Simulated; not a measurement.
**TiPd: single-point calculation**

- system: TiPd (2 atoms in the cell)
- method: DFT r2SCAN, scalar-relativistic, plane waves, PAW, no spin polarisation

The structure derives from an entry of the Crystallography Open Database. It belongs to a series of runs on one base structure; here: ratio of the length along z to the lengths across it x 1.1, volume and fractional coordinates fixed.

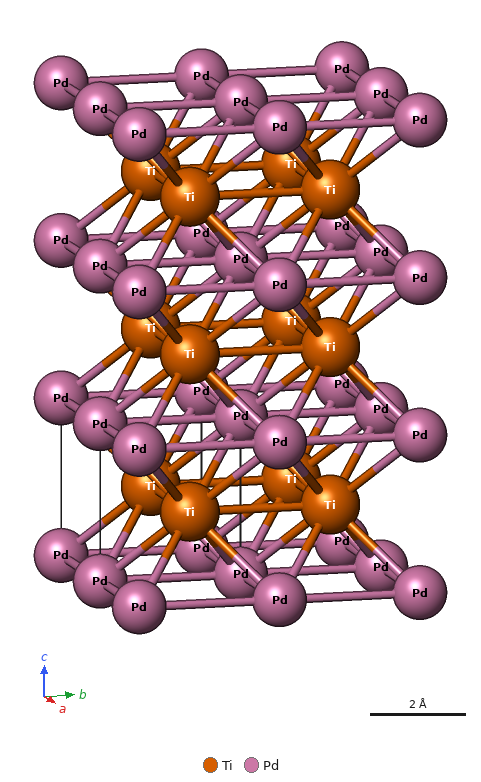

Figure 1. The input geometry (ball-and-stick view of the cell of the calculation, repeated 2 × 2 × 3, seen slightly off an axis). An atom can appear more than once, as a periodic image. Near neighbours in the periodic cell (some may lie outside the picture): Ti has 8 Pd at 2.76 Å and 4 Ti at 3.08 Å; Pd has 4 Pd at 3.08 Å and 8 Ti at 2.76 Å.

### Input
```yaml
crystal:
  lattice:
    - [3.0805591936, 0.0, 0.0]
    - [0.0, 3.0805591936, 0.0]
    - [0.0, 0.0, 3.3886151129]
  atoms:
    - { symbol: Ti, position: [0.5, 0.5, 0.5] }
    - { symbol: Pd, position: [0.0, 0.0, 0.0] }
basis:
  ecutwfc: 500
kpoints:
  mp_grid: { grid: [16, 16, 16] }
hamiltonian:
  xc: r2scan
scf:
  occupations: { method: gaussian, width: 0.15 }
output:
  forces: true
  stress: true
  eigenvalues: true
  write_density: true
  write_potential: true
  elf: true
  volumetric_format: npy
```

Run on 1 thread of Arm Neoverse V1, 24 GiB of memory available, shared host.

Run as:
```bash
dft run input.yaml --threads 1 --pin off --max-ram 2560MiB --backend cpu --events-out ev --progress --plain --runs-dir out
```

### The program's output
```
Engine: dft, aarch64-unknown-linux-gnu
Pseudopotentials: kind: paw
Pseudopotential: Ti, paw, valence charge 12, recommended cutoff 500 eV (meta_gga), Ti.paw
Pseudopotential: Pd, paw, valence charge 18, recommended cutoff 500 eV (meta_gga), Pd.paw
Functional definition: r2SCAN
  parameter k0 = 0.174
  parameter k1 = 0.065
  parameter a1 = 4.9479
  exchange = r2scan_x(k0 = k0, k1 = k1, a1 = a1)
  correlation = r2scan_c
Crystal: 2 atoms, lattice volume = 32.157 Å³
Basis set: ecut = 500 eV, 813 PW (Γ), exchange–correlation on 96×96×100 points (64 copies of the dense FFT grid, shifted against one another)
Bands: 19, of which v1, the nominal top of the filled ones, is band 15 counted from 1 (14 counted from 0)
Symmetry: 16 space group operations
Space group: P4/mmm (ITA 123), of the structure as read, at distance tolerance 3.2e-5 Å
k-points: 405 of 4096
Non-local potential: Ti, projectors of the file, l = 0: 3, l = 1: 2, l = 2: 3, l = 3: 1
Non-local potential: Pd, projectors of the file, l = 0: 2, l = 1: 2, l = 2: 2, l = 3: 1
PAW form: soft (Blöchl's): semilocal exchange-correlation on the pseudo side does not see the compensation charge
PAW frozen core: Ti, regenerated for the run's functional (the file was generated under x = pbe(κ = 0.804, μ = 0.2195149727645171), c = pbe(β = 0.06672455060314922))
PAW frozen core: Pd, regenerated for the run's functional (the file was generated under x = pbe(κ = 0.804, μ = 0.2195149727645171), c = pbe(β = 0.06672455060314922))
PAW one-centre angular grid: Ti, 590 points (default); XC on 160 Gauss nodes
PAW one-centre angular grid: Pd, 590 points (default); XC on 160 Gauss nodes
Initial density: superposition of atomic densities (neutral atoms: chi_scale 0, normalization atom), corrected by the library's trained network
Initial wavefunctions: pseudopotential atomic-orbital guess
Functional: x = r2scan, c = r2scan; τ floored in thin density (d = 2e-4 eV/Å³)
SCF iter   1: F=—  HF=-9491.071057 eV  |F-HF|=—  |Δ(HF+E_count)|=         —  Δρ=2.62e-2  dr2=3.45e-1  dr2_τ=2.96e-2  ethr=1.77e-3  ⟨swp⟩=4.9  Hψ=30766  notcnv=0
preconditioner: auto → none  [metal: Δε(μ)=0.003 eV  Ē_g=5.093 eV  σ=0.150 eV  W_gap=0.01  n_scr=6 (ndim 8)  ℏωp=24.5 eV  f_vac=0.000  D(μ)=2.61/eV (n_scr^D=28)  sad-step TF]
SCF iter   2: F=—  HF=-9491.064661 eV  |F-HF|=—  |Δ(HF+E_count)|=   6.40e-3  Δρ=1.27e-2  dr2=3.99e-2  dr2_τ=1.35e-2  ethr=1.15e-3  ⟨swp⟩=2.0  Hψ=12280  notcnv=0  defer=1
SCF iter   3: F=—  HF=-9491.062988 eV  |F-HF|=—  |Δ(HF+E_count)|=   1.67e-3  Δρ=3.44e-3  dr2=2.12e-3  dr2_τ=2.30e-4  ethr=1.33e-4  ⟨swp⟩=2.0  Hψ=11922  notcnv=0  defer=1
SCF iter   4: F=—  HF=-9491.063511 eV  |F-HF|=—  |Δ(HF+E_count)|=   5.23e-4  Δρ=2.54e-3  dr2=2.01e-3  dr2_τ=1.79e-4  ethr=7.08e-6  ⟨swp⟩=2.0  Hψ=10598  notcnv=0  defer=1
SCF iter   5: F=—  HF=-9491.063440 eV  |F-HF|=—  |Δ(HF+E_count)|=   7.19e-5  Δρ=4.72e-4  dr2=4.69e-5  dr2_τ=3.35e-6  ethr=6.70e-6  ⟨swp⟩=2.1  Hψ=12100  notcnv=0  defer=1
SCF iter   6: F=—  HF=-9491.063454 eV  |F-HF|=—  |Δ(HF+E_count)|=   1.46e-5  Δρ=4.78e-5  dr2=4.48e-7  dr2_τ=6.00e-8  ethr=1.56e-7  ⟨swp⟩=2.2  Hψ=10857  notcnv=0  defer=1
SCF iter   7: F=-9491.063454 eV  HF=-9491.063454 eV  |F-HF|=5.38e-10  |Δ(HF+E_count)|=   1.85e-7  Δρ=9.19e-6  dr2=1.69e-8  dr2_τ=2.17e-9  ethr=3.33e-10  ⟨swp⟩=8.1  Hψ=49591  notcnv=0
SCF 1 converged in 7 iterations: F = -9491.063454 eV  dr2 = 1.69e-8
  greatest PAW one-centre occupation: 1.003 electrons in one spin orbital (limit 2), on the Pd atom at site 1 (counted from 0), in its partial waves of l = 0
SCF converged after 7 iterations
Free energy (F): -9491.063454 eV
Harris-Foulkes:  -9491.063454 eV  (|F-HF|=5.38e-10)
Internal energy: -9491.030624 eV  (E = F + TS)
E sigma→0 (E₀):  -9491.047039 eV
Entropy (-TS):   -0.032830 eV (-16.415 meV/atom)
Fermi energy:    16.899259 eV
--- Per-component energies (eV) ---
  E_band       = -361.751209
  E_kinetic    = 785.994203
  E_local      = -2751.446456  (includes V_loc(G=0)·N_el)
  E_nonlocal   = 222.099515
  E_hartree    = 1123.736354
  E_xc         = -253.733279
  E_vxc        = -367.091709  (∫ρ·V_xc dr)
  E_paw        = -4827.266001  (= ΣΔE_a)
  E_vpaw       = -525.721922  (= ΣTr[D̂ρ^β])
  E_aug_tail   = 0.000203  (compensation charges beyond the density's cutoff)
  E_vtau       = 26.937496  (kinetic-family band-sum trace: ∫τ·v_τ [+ j·A + Jᵃ·Aᵃ] dr)
  E_ewald      = -3789.709619
  E_core_change = -0.705544  (= ΣΔE_core)
  E_smearing   = -0.032830  (= −TS)
  E_closure    = -0.000000  (closes the sum)
  Σ components = -9491.063454   (vs F -9491.063454, Δ=0.00e0)
--- Forces (eV/Å), atoms counted from 1 ---
  atom   1  Ti     0.00000000     0.00000000     0.00000000
  atom   2  Pd     0.00000000     0.00000000     0.00000000
  max |Σ_I F_I| component: 9.47e-30 eV/Å
--- Stress (GPa, compression-positive) ---
       -4.780516       0.000000       0.000000
        0.000000      -4.780516       0.000000
        0.000000       0.000000      -2.780293
  P = ⅓ Tr σ = -4.1138 GPa (-41.138 kbar)
--- Band table (eV; the first three rows and the last of 405) ---
  k-point 0: bands = ["-70.6728", "-43.0814", "-35.5497", "-35.5090", "-35.5090", "-18.2379", "-18.1272", "-18.1272", "9.2115", "11.4918", "11.5794", "13.6248", "13.6248", "14.0485", "17.0849", "17.6716", "19.1239", "19.1239", "19.1950"]
  k-point 1: bands = ["-70.6728", "-43.0813", "-35.5504", "-35.5089", "-35.5089", "-18.2415", "-18.1271", "-18.1271", "9.2764", "11.5250", "11.6012", "13.6230", "13.6230", "14.0572", "17.0452", "17.6610", "19.0503", "19.0503", "19.1798"]
  k-point 2: bands = ["-70.6726", "-43.0809", "-35.5522", "-35.5087", "-35.5087", "-18.2516", "-18.1269", "-18.1269", "9.4677", "11.6218", "11.6646", "13.6184", "13.6184", "14.0822", "16.9309", "17.6207", "18.8517", "18.8517", "19.1364"]
  k-point 404: bands = ["-70.6634", "-43.0346", "-35.5689", "-35.5689", "-35.5586", "-18.3117", "-18.3117", "-18.2825", "12.0947", "12.3626", "12.3626", "14.6800", "14.9636", "15.1015", "15.2875", "15.2875", "19.1896", "19.6076", "24.2017"]
```

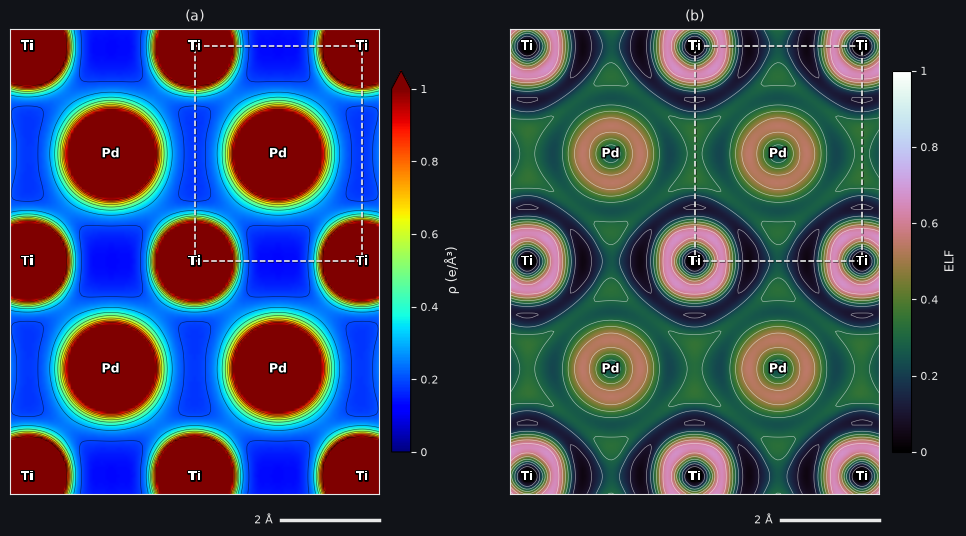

Figure 2. (a) valence electron density; (b) electron localisation function on the (110) plane of the conventional cell. Ti–Pd (2.76 Å): ρ at the midpoint is about 0.27 e/Å³; the ELF is about 0.25 at the midpoint (no shared electron pair). Away from the nuclei the density in this plane falls to 0.13 e/Å³ at its lowest. The strong features right at Ti and Pd lie inside the PAW spheres (semicore, d or f shells) and say nothing about bonding. The fields are those of the smooth PAW valence density.

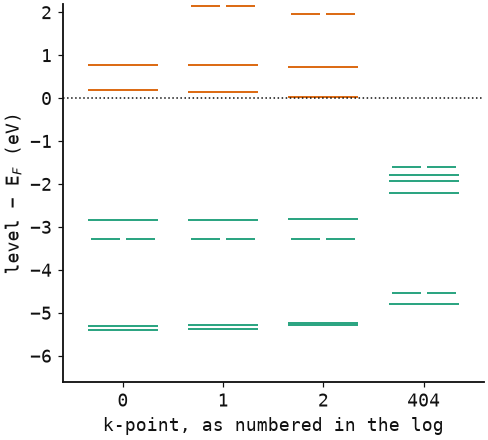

Figure 3. Kohn–Sham levels near the Fermi level (dotted) at the few k-points that the log prints; levels within 0.02 eV of each other stand side by side. The system is metallic on the full mesh.

### Key numbers

```tsv
quantity	value
outcome	converged
space group (tolerance 0.01 Å)	P4/mmm (123)
electrons treated	30
free energy	−9491.0635 eV
Fermi energy	16.899 eV
gap on the k-point mesh	none (metallic)
pressure	−4.11 GPa
largest force (length of the vector)	under 0.001 eV/Å
wall time	38 s
peak memory	0.56 GiB
```
